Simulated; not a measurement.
**CHAlP (doublet): correlated methods under varied settings at a displaced geometry (v2)**

Aim: run CHAlP (doublet) at one geometry under a spread of methods and options, and see what each costs and gives.

The runs use an electronic-structure code, Gaussian basis; the settings change from run to run.

22 further runs of the same task are left out: 1 for a mislabelled method, 9 that didn't finish, 12 set aside as unsound or not needed.

## (1) The system

The geometry is a PBE0/def2-TZVP stationary point (not a proven minimum) with its atoms shifted at random (size 0.100 Å).

4 atoms, charge 0, spin multiplicity 2.

Atoms are counted from 1 here; the program's logs count them from 0.

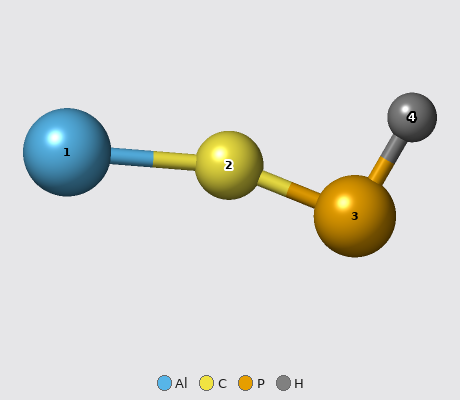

The structure; aluminium blue, carbon yellow, phosphorus amber, hydrogen grey; atoms are numbered from 1 in the order of the file.

## (2) CASCI(5,3)/6-31G

File in.yaml:

```yaml
crystal:
  periodic: [false, false, false]
  atoms:
    - {symbol: Al, position_ang: [0.066489, 0.007473, 1.942518]}
    - {symbol: C, position_ang: [-0.098385, 0.205471, -0.008327]}
    - {symbol: P, position_ang: [-0.021765, -0.124480, -1.620926]}
    - {symbol: H, position_ang: [0.061344, 1.176796, -2.089358]}
basis:
  gaussian: {orbitals: 6-31G}
magnetization: {spin_polarized: false, initial_magnetization: 1}
correlation: {active_space: {window: {electrons: 5, orbitals: 3}, fixed_orbitals: true, states: [{multiplicity: 2, weights: [1, 0.5]}], root: 1}}
output: {forces: true}
```

The run is started by

```bash
$ dft run in.yaml --threads 1 --pin off --events-out ev --progress --plain --max-ram 2393MiB
```

Log:

```text
Functional definition: HF
  name "HF"
  cite "Fock, Z. Phys. 61, 126 (1930) doi:10.1007/BF01340294"
  parent pbe
  exchange = exact_x
  correlation = 0
783 factors; integrals over basis functions are off by at most 2.0e-7 eV
mean field evaluation 1: about -16894.1657 eV, gradient 1.6e1 eV
mean field evaluation 2: about -16894.1710 eV, gradient 1.6e1 eV
mean field evaluation 4: about -16895.5172 eV, gradient 2.7e0 eV
mean field evaluation 8: about -16895.6216 eV, gradient 2.1e-3 eV
mean field evaluation 16: about -16888.5531 eV, gradient 6.3e0 eV
mean field evaluation 32: about -16894.1649 eV, gradient 1.6e1 eV
mean field -16895.62161044 eV, -620.9026419201 hartree, gradient 5.1e-6 eV, S^2 0.750000; 3 other end points of the search recorded, 0 dependent functions left out
reference -16895.62161044 eV, -620.9026419201 hartree; 18, 17 occupied and 19, 20 virtual orbitals, 783 factors
state -16895.62161044 eV, -620.9026419201 hartree
state -16892.24192111 eV, -620.7784406281 hartree
the calculation of the forces begins
Total energy: -16892.24192111 eV, -620.7784406281 hartree
Atom 0 at     0.066489     0.007473     1.942518 Å, force    -0.150508     0.245019    -0.677321 eV/Å
Atom 1 at    -0.098385     0.205471    -0.008327 Å, force     0.049480    -0.553687     4.355818 eV/Å
Atom 2 at    -0.021765    -0.124480    -1.620926 Å, force    -0.030572    -0.938690    -2.178508 eV/Å
Atom 3 at     0.061344     1.176796    -2.089358 Å, force     0.131600     1.247358    -1.499989 eV/Å
Dipole moment:    -0.029296    -0.063578    -0.770955 e Å
```

Run time: 0.9 s. Hardware: 1 thread of AMD EPYC 9R45, shared host.

From the report: 3 determinants; active occupations (of the averaged states) 2.00, 1.67, 1.33.

## (3) CCSD on UHF/cc-pVDZ

File in.yaml:

```yaml
crystal:
  periodic: [false, false, false]
  atoms:
    - {symbol: Al, position_ang: [0.066489, 0.007473, 1.942518]}
    - {symbol: C, position_ang: [-0.098385, 0.205471, -0.008327]}
    - {symbol: P, position_ang: [-0.021765, -0.124480, -1.620926]}
    - {symbol: H, position_ang: [0.061344, 1.176796, -2.089358]}
basis:
  gaussian: {orbitals: cc-pVDZ}
magnetization: {spin_polarized: true, initial_magnetization: 1}
correlation: {method: ccsd, electrons: outside_noble_gas}
scf: {lower_state_search: off}
```

Same command.

Log:

```text
Functional definition: HF
  name "HF"
  cite "Fock, Z. Phys. 61, 126 (1930) doi:10.1007/BF01340294"
  parent pbe
  exchange = exact_x
  correlation = 0
these checks for a lower state are left out or cut short: stability, starts, cluster_reference, orbital_swaps, neighbouring_geometries, increment
551 factors; integrals over basis functions are off by at most 1.2e-3 eV
mean field evaluation 1: about -16896.5223 eV, gradient 1.5e1 eV
mean field evaluation 2: about -16896.5278 eV, gradient 1.5e1 eV
mean field evaluation 4: about -16898.3580 eV, gradient 2.6e0 eV
mean field evaluation 8: about -16898.5834 eV, gradient 6.6e-1 eV
mean field evaluation 16: about -16898.7920 eV, gradient 1.3e-4 eV
mean field -16898.79202745 eV, -621.0191525963 hartree, gradient 1.5e-6 eV, S^2 1.282096; 0 other end points of the search recorded, 0 dependent functions left out
11 core orbitals not correlated: weight in the atoms' cores, before any rotation towards them, 1.000 or more for the frozen orbitals, at most 0.000 for the correlated occupied ones
reference -16898.79202745 eV, -621.0191525963 hartree; 7, 6 occupied and 37, 38 virtual orbitals, 551 factors
second order -6.46801971 eV of doubles, -0.00000000 eV of singles
cycle   1  -7.22144306 eV  change   -7.5e-1 eV  update   1.2e-1
cycle   2  -7.70841002 eV  change   -4.9e-1 eV  update   6.3e-2
cycle   3  -7.89309169 eV  change   -1.8e-1 eV  update   4.6e-2
cycle   4  -7.99005180 eV  change   -9.7e-2 eV  update   2.9e-2
cycle   5  -8.02600059 eV  change   -3.6e-2 eV  update   1.2e-2
cycle   6  -8.03851578 eV  change   -1.3e-2 eV  update   5.3e-3
cycle   7  -8.04164627 eV  change   -3.1e-3 eV  update   2.5e-3
cycle   8  -8.04229054 eV  change   -6.4e-4 eV  update   1.3e-3
cycle   9  -8.04290399 eV  change   -6.1e-4 eV  update   7.7e-4
cycle  10  -8.04299626 eV  change   -9.2e-5 eV  update   4.4e-4
cycle  11  -8.04315426 eV  change   -1.6e-4 eV  update   3.0e-4
cycle  12  -8.04313214 eV  change    2.2e-5 eV  update   1.8e-4
cycle  13  -8.04303900 eV  change    9.3e-5 eV  update   1.0e-4
cycle  14  -8.04295636 eV  change    8.3e-5 eV  update   4.9e-5
cycle  15  -8.04292425 eV  change    3.2e-5 eV  update   2.4e-5
cycle  16  -8.04290899 eV  change    1.5e-5 eV  update   1.3e-5
cycle  17  -8.04289480 eV  change    1.4e-5 eV  update   7.5e-6
cycle  18  -8.04288959 eV  change    5.2e-6 eV  update   2.9e-6
Total energy: -16906.83491705 eV, -621.3147233371 hartree
Checks for a lower state left out: stability, starts, cluster_reference, orbital_swaps, neighbouring_geometries, increment
```

Run time: 1.1 s. Hardware: 1 thread of AMD EPYC 9R45, shared host.

From the report: ⟨S²⟩ of the determinant 1.282 (pure doublet: 0.75); correlation -8.0429 eV; T1 0.072; largest double amplitude 0.11. The determinant is far from a pure spin state, so its energy mixes those of several spin states (harmless only where they are near-degenerate, as at dissociation).

## (4) CCSDT(Q) on ROHF/6-31G

Changes to in.yaml since step 3:

```diff
@@ -8,5 +8,4 @@
 basis:
-  gaussian: {orbitals: cc-pVDZ}
-magnetization: {spin_polarized: true, initial_magnetization: 1}
-correlation: {method: ccsd, electrons: outside_noble_gas}
-scf: {lower_state_search: off}
+  gaussian: {orbitals: 6-31G}
+magnetization: {spin_polarized: false, initial_magnetization: 1}
+correlation: {method: ccsdt_q, electrons: outside_noble_gas}
```

Launched as before.

Log:

```text
Functional definition: HF
  name "HF"
  cite "Fock, Z. Phys. 61, 126 (1930) doi:10.1007/BF01340294"
  parent pbe
  exchange = exact_x
  correlation = 0
783 factors; integrals over basis functions are off by at most 2.0e-7 eV
mean field evaluation 1: about -16894.1657 eV, gradient 1.6e1 eV
mean field evaluation 2: about -16894.1710 eV, gradient 1.6e1 eV
mean field evaluation 4: about -16895.5172 eV, gradient 2.7e0 eV
mean field evaluation 8: about -16895.6216 eV, gradient 2.1e-3 eV
mean field evaluation 16: about -16895.6150 eV, gradient 2.6e-1 eV
mean field evaluation 32: about -16889.1864 eV, gradient 7.1e0 eV
mean field evaluation 64: about -16884.4643 eV, gradient 3.3e1 eV
mean field evaluation 96: about -16893.7597 eV, gradient 4.9e-3 eV
mean field evaluation 128: about -16892.8419 eV, gradient 1.3e1 eV
mean field evaluation 160: about -16890.8328 eV, gradient 2.3e-2 eV
mean field evaluation 192: about -16888.2375 eV, gradient 2.4e0 eV
mean field evaluation 224: about -16893.5362 eV, gradient 3.8e0 eV
mean field -16895.62161044 eV, -620.9026419201 hartree, gradient 5.1e-6 eV, S^2 0.750000; 6 other end points of the search recorded, 0 dependent functions left out
mean field evaluation 256: about -16896.0452 eV, gradient 1.6e-1 eV
mean field evaluation 288: about -16895.5653 eV, gradient 4.7e-1 eV
mean field evaluation 320: about -16895.6591 eV, gradient 4.5e-1 eV
mean field evaluation 352: about -16895.6118 eV, gradient 3.5e-1 eV
mean field evaluation 384: about -16895.5693 eV, gradient 1.1e0 eV
mean field evaluation 416: about -16896.0462 eV, gradient 6.3e-2 eV
determinant -16895.62161044 eV, -620.9026419201 hartree, with singles and doubles -16900.93435489 eV, -621.0978816773 hartree
determinant -16893.75966126 eV, -620.8342165497 hartree, with singles and doubles -16898.92024833 eV, -621.0238646265 hartree
determinant -16893.51823085 eV, -620.8253441457 hartree, with singles and doubles -16899.44935005 eV, -621.0433087561 hartree
determinant -16893.03448625 eV, -620.8075668598 hartree, with singles and doubles -16897.73009208 eV, -620.9801271912 hartree
unrestricted determinant -16896.04683236 eV, -620.9182685375 hartree, S^2 1.2735
11 core orbitals not correlated: weight in the atoms' cores, before any rotation towards them, 1.000 or more for the frozen orbitals, at most 0.000 for the correlated occupied ones
reference -16895.62161044 eV, -620.9026419201 hartree; 7, 6 occupied and 19, 20 virtual orbitals, 783 factors
second order -4.35250083 eV of doubles, -0.03966045 eV of singles
cycle   1  -4.81143158 eV  change   -4.2e-1 eV  update   1.2e-1
cycle   2  -5.25332238 eV  change   -4.4e-1 eV  update   5.8e-2
cycle   3  -5.50657017 eV  change   -2.5e-1 eV  update   3.7e-2
cycle   4  -5.50605499 eV  change    5.2e-4 eV  update   1.4e-2
cycle   5  -5.51635844 eV  change   -1.0e-2 eV  update   8.9e-3
cycle   6  -5.52510397 eV  change   -8.7e-3 eV  update   4.4e-3
cycle   7  -5.52517279 eV  change   -6.9e-5 eV  update   2.8e-3
cycle   8  -5.52549443 eV  change   -3.2e-4 eV  update   2.0e-3
cycle   9  -5.52762534 eV  change   -2.1e-3 eV  update   1.3e-3
cycle  10  -5.52757440 eV  change    5.1e-5 eV  update   8.6e-4
cycle  11  -5.52810018 eV  change   -5.3e-4 eV  update   6.0e-4
cycle  12  -5.52815471 eV  change   -5.5e-5 eV  update   4.0e-4
cycle  13  -5.52811495 eV  change    4.0e-5 eV  update   3.0e-4
cycle  14  -5.52828045 eV  change   -1.7e-4 eV  update   1.8e-4
cycle  15  -5.52828998 eV  change   -9.5e-6 eV  update   1.2e-4
cycle  16  -5.52822777 eV  change    6.2e-5 eV  update   7.8e-5
cycle  17  -5.52821114 eV  change    1.7e-5 eV  update   4.9e-5
cycle  18  -5.52819374 eV  change    1.7e-5 eV  update   2.9e-5
cycle  19  -5.52819319 eV  change    5.4e-7 eV  update   1.5e-5
cycle  20  -5.52820192 eV  change   -8.7e-6 eV  update   8.8e-6
cycle  21  -5.52820433 eV  change   -2.4e-6 eV  update   6.0e-6
cycle  22  -5.52820473 eV  change   -4.0e-7 eV  update   4.5e-6
cycle  23  -5.52820718 eV  change   -2.4e-6 eV  update   3.3e-6
cycle  24  -5.52820853 eV  change   -1.4e-6 eV  update   2.4e-6
cycle  25  -5.52820938 eV  change   -8.5e-7 eV  update   1.5e-6
cycle  26  -5.52821042 eV  change   -1.0e-6 eV  update   1.1e-6
perturbative correction -0.01867199 eV, -0.0006861830 hartree
Total energy: -16901.16849285 eV, -621.1064860887 hartree
```

Run time: 10 s. Hardware: 1 thread of AMD EPYC 9R45, shared host; peak memory 0.28 GiB.

From the report: correlation -5.5469 eV; T1 0.035; largest double amplitude 0.10.

## (5) CCSD on ROHF/STO-3G

Changes to in.yaml since step 4:

```diff
@@ -8,4 +8,5 @@
 basis:
-  gaussian: {orbitals: 6-31G}
+  gaussian: {orbitals: STO-3G}
 magnetization: {spin_polarized: false, initial_magnetization: 1}
-correlation: {method: ccsdt_q, electrons: outside_noble_gas}
+correlation: {method: ccsd, electrons: valence}
+accuracy: high
```

The command is unchanged.

Log:

```text
Functional definition: HF
  name "HF"
  cite "Fock, Z. Phys. 61, 126 (1930) doi:10.1007/BF01340294"
  parent pbe
  exchange = exact_x
  correlation = 0
425 factors; integrals over basis functions are off by at most 2.0e-9 eV
mean field evaluation 1: about -16699.7397 eV, gradient 1.2e1 eV
mean field evaluation 2: about -16699.7760 eV, gradient 1.2e1 eV
mean field evaluation 4: about -16700.8146 eV, gradient 2.4e0 eV
mean field evaluation 8: about -16700.8637 eV, gradient 2.7e-4 eV
mean field evaluation 16: about -16700.7865 eV, gradient 2.4e0 eV
mean field evaluation 32: about -16697.5924 eV, gradient 5.4e0 eV
mean field evaluation 64: about -16698.6306 eV, gradient 1.8e-1 eV
mean field evaluation 96: about -16692.7125 eV, gradient 1.2e0 eV
mean field evaluation 128: about -16698.2238 eV, gradient 8.0e0 eV
mean field evaluation 160: about -16697.8508 eV, gradient 3.7e-2 eV
mean field -16700.86304299 eV, -613.7453965782 hartree, gradient 9.4e-8 eV, S^2 0.750000; 4 other end points of the search recorded, 0 dependent functions left out
mean field evaluation 192: about -16700.8713 eV, gradient 4.8e-1 eV
mean field evaluation 224: about -16700.8061 eV, gradient 1.2e0 eV
mean field evaluation 256: about -16700.8727 eV, gradient 5.5e-4 eV
mean field evaluation 288: about -16701.7037 eV, gradient 1.2e-1 eV
mean field evaluation 320: about -16701.7053 eV, gradient 3.2e-5 eV
determinant -16700.86304299 eV, -613.7453965782 hartree, with singles and doubles -16705.27770375 eV, -613.9076323687 hartree
determinant -16698.62692137 eV, -613.6632206246 hartree, with singles and doubles -16702.26483396 eV, -613.7969114462 hartree
determinant -16697.85074891 eV, -613.6346968127 hartree, with singles and doubles -16700.97914316 eV, -613.7496631809 hartree
determinant -16700.82099537 eV, -613.7438513566 hartree, with singles and doubles -16705.28245238 eV, -613.9078068780 hartree
determinant -16700.82099537 eV, -613.7438513566 hartree, with singles and doubles -16705.29082672 eV, -613.9081146292 hartree
determinant -16700.86304299 eV, -613.7453965782 hartree, with singles and doubles -16705.28604709 eV, -613.9079389808 hartree
unrestricted determinant -16701.70529561 eV, -613.7763487911 hartree, S^2 1.3687
11 core orbitals not correlated: weight in the atoms' cores, before any rotation towards them, 1.000 or more for the frozen orbitals, at most 0.000 for the correlated occupied ones
reference -16700.86304299 eV, -613.7453965782 hartree; 7, 6 occupied and 6, 7 virtual orbitals, 425 factors
second order -3.30191134 eV of doubles, -0.04324014 eV of singles
cycle   1  -4.42300401 eV  change    9.0e-8 eV  update   3.2e-6
cycle   2  -4.42300644 eV  change   -2.4e-6 eV  update   2.3e-6
cycle   3  -4.42300825 eV  change   -1.8e-6 eV  update   1.6e-6
cycle   4  -4.42300884 eV  change   -5.9e-7 eV  update   9.5e-7
cycle   5  -4.42300882 eV  change    2.0e-8 eV  update   4.9e-7
cycle   6  -4.42300826 eV  change    5.6e-7 eV  update   3.0e-7
cycle   7  -4.42300827 eV  change   -6.6e-9 eV  update   1.6e-7
cycle   8  -4.42300825 eV  change    2.2e-8 eV  update   8.5e-8
cycle   9  -4.42300823 eV  change    1.9e-8 eV  update   4.4e-8
cycle  10  -4.42300677 eV  change    1.5e-6 eV  update   3.2e-7
cycle  11  -4.42300633 eV  change    4.4e-7 eV  update   1.4e-7
cycle  12  -4.42300614 eV  change    1.9e-7 eV  update   5.7e-8
cycle  13  -4.42300610 eV  change    4.0e-8 eV  update   3.0e-8
cycle  14  -4.42300608 eV  change    1.6e-8 eV  update   2.0e-8
cycle  15  -4.42300607 eV  change    1.4e-8 eV  update   1.2e-8
cycle  16  -4.42300606 eV  change    7.1e-9 eV  update   5.9e-9
cycle  17  -4.42300606 eV  change    2.8e-9 eV  update   2.7e-9
cycle  18  -4.42300606 eV  change    3.2e-9 eV  update   1.4e-9
cycle  19  -4.42300606 eV  change    1.5e-9 eV  update  7.1e-10
cycle  20  -4.42300606 eV  change   4.3e-10 eV  update  3.7e-10
Total energy: -16705.28604904 eV, -613.9079390528 hartree
```

Run time: 0.69 s. Hardware: 1 thread of AMD EPYC 9R45, shared host.

From the report: correlation -4.4230 eV; T1 0.032; largest double amplitude 0.17.

## (6) CISD/def2-SVPD

Changes to in.yaml since step 5:

```diff
@@ -8,5 +8,5 @@
 basis:
-  gaussian: {orbitals: STO-3G}
+  gaussian: {orbitals: def2-SVPD, point_charges: [{charge: 0.50, position_ang: [4.810, 0.024, -0.225]}]}
 magnetization: {spin_polarized: false, initial_magnetization: 1}
-correlation: {method: ccsd, electrons: valence}
-accuracy: high
+correlation: {active_space: {ras: {orbitals: [6, 1, 58], electrons: 13, max_holes: 2, max_particles: 2}, fixed_orbitals: true}}
+output: {forces: true}
```

The command is unchanged.

Log:

```text
Functional definition: HF
  name "HF"
  cite "Fock, Z. Phys. 61, 126 (1930) doi:10.1007/BF01340294"
  parent pbe
  exchange = exact_x
  correlation = 0
709 factors; integrals over basis functions are off by at most 1.2e-3 eV
mean field evaluation 1: about -16890.5875 eV, gradient 1.9e1 eV
mean field evaluation 2: about -16890.5993 eV, gradient 1.9e1 eV
mean field evaluation 4: about -16892.4112 eV, gradient 3.0e0 eV
mean field evaluation 8: about -16892.5525 eV, gradient 3.5e-1 eV
mean field evaluation 16: about -16888.0042 eV, gradient 2.2e1 eV
mean field evaluation 32: about -16890.9948 eV, gradient 1.9e0 eV
mean field -16892.55424399 eV, -620.7899182820 hartree, gradient 4.6e-6 eV, S^2 0.750000; 6 other end points of the search recorded, 0 dependent functions left out
reference -16892.55424399 eV, -620.7899182820 hartree; 18, 17 occupied and 58, 59 virtual orbitals, 709 factors
state -16900.15984187 eV, -621.0694188488 hartree
the calculation of the forces begins
Total energy: -16900.15984187 eV, -621.0694188488 hartree
Atom 0 at     0.066489     0.007473     1.942518 Å, force    -0.033273     0.013353     0.262967 eV/Å
Atom 1 at    -0.098385     0.205471    -0.008327 Å, force     0.079999    -0.085265    -0.085188 eV/Å
Atom 2 at    -0.021765    -0.124480    -1.620926 Å, force    -0.074875    -0.924577     0.263929 eV/Å
Atom 3 at     0.061344     1.176796    -2.089358 Å, force     0.040532     1.000200    -0.437738 eV/Å
Dipole moment:    -0.163817     0.096104    -0.071453 e Å
```

Run time: 27 s. Hardware: 1 thread of AMD EPYC 9R45, shared host; peak memory 0.97 GiB.

From the report: 314,831 determinants.

## (7) All runs side by side

Where basis and cores are those of an earlier RCCSDT(Q)/cc-pVDZ run (-16907.3042 eV), and the state is the same kind, the miss against it is given.

```
                                          level         correlated  functions  energy (eV)  from RCCSDT(Q) (meV)    time
CASCI(5,3)/6-31G (excited root 1 of an average)                            37  -16892.2419                         0.9 s
                            CCSD on UHF/cc-pVDZ  outside noble gas         55  -16906.8349                 469.3   1.1 s
                         CCSDT(Q) on ROHF/6-31G  outside noble gas         37  -16901.1685                          10 s
                            CCSD on ROHF/STO-3G            valence         24  -16705.2860                        0.69 s
         CISD/def2-SVPD (beside a point charge)  outside noble gas         76  -16900.1598                          27 s
```

## (8) Results

```
quantity                                         value
    runs                                             5
quickest                   CCSD on ROHF/STO-3G, 0.69 s
 slowest  CISD/def2-SVPD (beside a point charge), 27 s
```

**Reading.** Total energies in different bases, with other cores or another treatment of relativity can't be set against each other. CISD/def2-SVPD (beside a point charge) took 39 times as long as CCSD on ROHF/STO-3G; the jobs differ in more than the method.
